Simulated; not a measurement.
**Cs2CuF6: a trial structure relaxed**

Where does Cs2CuF6 go from the start given, structure reported for this formula (I4/mmm, No. 139)?

Method: DFT PBE, scalar-relativistic, plane waves, PAW.

## (1) The starting structure

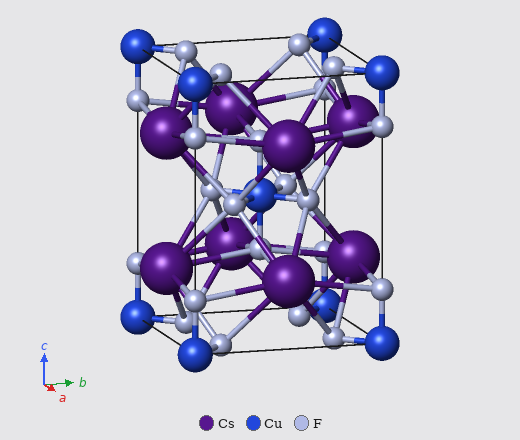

Start, viewed slightly off an axis; caesium purple, copper blue, fluorine light blue. Atoms on the faces are drawn again on the opposite ones. The cell drawn here is the conventional one.

Coordinates:

```cif
data_structure
_symmetry_space_group_name_H-M 'I4/mmm'
_symmetry_Int_Tables_number 139
_cell_length_a 6.2756
_cell_length_b 6.2756
_cell_length_c 8.8690
_cell_angle_alpha 90.000
_cell_angle_beta 90.000
_cell_angle_gamma 90.000
_cell_volume 349.29
loop_
_atom_site_label
_atom_site_type_symbol
_atom_site_symmetry_multiplicity
_atom_site_Wyckoff_symbol
_atom_site_fract_x
_atom_site_fract_y
_atom_site_fract_z
_atom_site_occupancy
Cs1 Cs 4 d 0.00000 0.50000 0.25000 1
Cu1 Cu 2 a 0.00000 0.00000 0.00000 1
F1 F 4 e 0.00000 0.00000 0.19900 1
F2 F 8 h 0.19700 0.19700 0.00000 1
```

## (2) A first look at the start

input.yaml

```yaml
crystal:
  lattice:
    - [-3.1378, 3.1378, 4.4345]
    - [3.1378, -3.1378, 4.4345]
    - [3.1378, 3.1378, -4.4345]
  atoms:
    - { symbol: Cs, position: [0.75, 0.25, 0.5] }
    - { symbol: Cs, position: [0.25, 0.75, 0.5] }
    - { symbol: Cu, position: [0.0, 0.0, 0.0], spin: 1.0 }
    - { symbol: F, position: [0.199, 0.199, 0.0] }
    - { symbol: F, position: [0.801, 0.801, 0.0] }
    - { symbol: F, position: [0.197, 0.197, 0.394] }
    - { symbol: F, position: [0.197, 0.803, 0.0] }
    - { symbol: F, position: [0.803, 0.803, 0.606] }
    - { symbol: F, position: [0.803, 0.197, 0.0] }
basis:
  ecutwfc: 420
kpoints:
  mp_grid: { grid: [4, 4, 4] }
hamiltonian:
  xc: pbe
scf:
  occupations: { method: gaussian, width: 0.1 }
  lower_state_search: "off"
output:
  forces: true
  stress: true
  eigenvalues: true
  populations: true
magnetization:
  spin_polarized: true
```

The run is started by

```sh
$ dft run input.yaml --threads 1 --pin off --max-ram 2560MiB --backend cpu --events-out ev --progress --plain --runs-dir out
```

The log of the run (excerpt; [...] marks lines left out):

```text
[...]
SCF converged after 21 iterations
Magnetization: 1.0000 μB (40.0000 up, 39.0000 down)
Absolute magnetization: 1.0549 μB (∫|ρ↑−ρ↓|, with the PAW one-centre terms)
Spin contamination: 0.0043 ħ² per cell (⟨S²⟩ above its minimum at these occupations)
[...]
Free energy (F): -22817.553994 eV
[...]
E sigma→0 (E₀):  -22817.530472 eV
Entropy (-TS):   -0.047045 eV (-5.227 meV/atom)
Fermi energy:    2.673524 eV
[...]
--- Forces (eV/Å), atoms counted from 1 ---
  atom   1  Cs    -0.00000000    -0.00000000     0.00000000
  atom   2  Cs     0.00000000    -0.00000000     0.00000000
  atom   3  Cu    -0.00000000     0.00000000    -0.00000000
[...]
  atom   7  F     -1.54468333     1.54468333     0.00000000
  atom   8  F     -1.54468333    -1.54468333     0.00000000
[...]
--- Stress (GPa, compression-positive) ---
        8.211613       0.000000      -0.000000
        0.000000       8.211613      -0.000000
        0.000000      -0.000000       8.210916
  P = ⅓ Tr σ = 8.2114 GPa (82.114 kbar)
--- Band table (eV; the first three rows and the last of 26) ---
[...]
--- Löwdin populations: 9 sites ---
  site symbol       q [e]    m [muB]
     0     Cs      8.1233    -0.0003
     1     Cs      8.1233    -0.0003
     2     Cu     17.1805     0.4550
     3      F      7.5482     0.1088
     4      F      7.5482     0.1088
     5      F      7.5330     0.0803
     6      F      7.5330     0.0803
     7      F      7.5330     0.0803
     8      F      7.5330     0.0803
  spilling = 0.004359 (of n_electrons = 79.000000)
```

Wall time 23 s (1 thread of Arm Neoverse V2, shared host); peak memory 0.55 GiB.

Site by site:

```
atom  moment in the atom's sphere (μB)  Löwdin electrons
 Cs1                              0.00              8.12
 Cs2                              0.00              8.12
 Cu3                              0.52             17.18
  F4                              0.09              7.55
  F5                              0.09              7.55
  F6                              0.06              7.53
  F7                              0.06              7.53
  F8                              0.06              7.53
  F9                              0.06              7.53
```

The Löwdin counts miss 0.34 of the 79 electrons, which the atomic orbitals do not span, so they are no charges.

The probe gives pressure 8.2 GPa, largest force 2.18 eV/Å, gap on this mesh none (metal). With stress or forces this large, a rough relaxation on a coarse mesh goes ahead of the careful one.

(Part 1 of 4 ends here.)
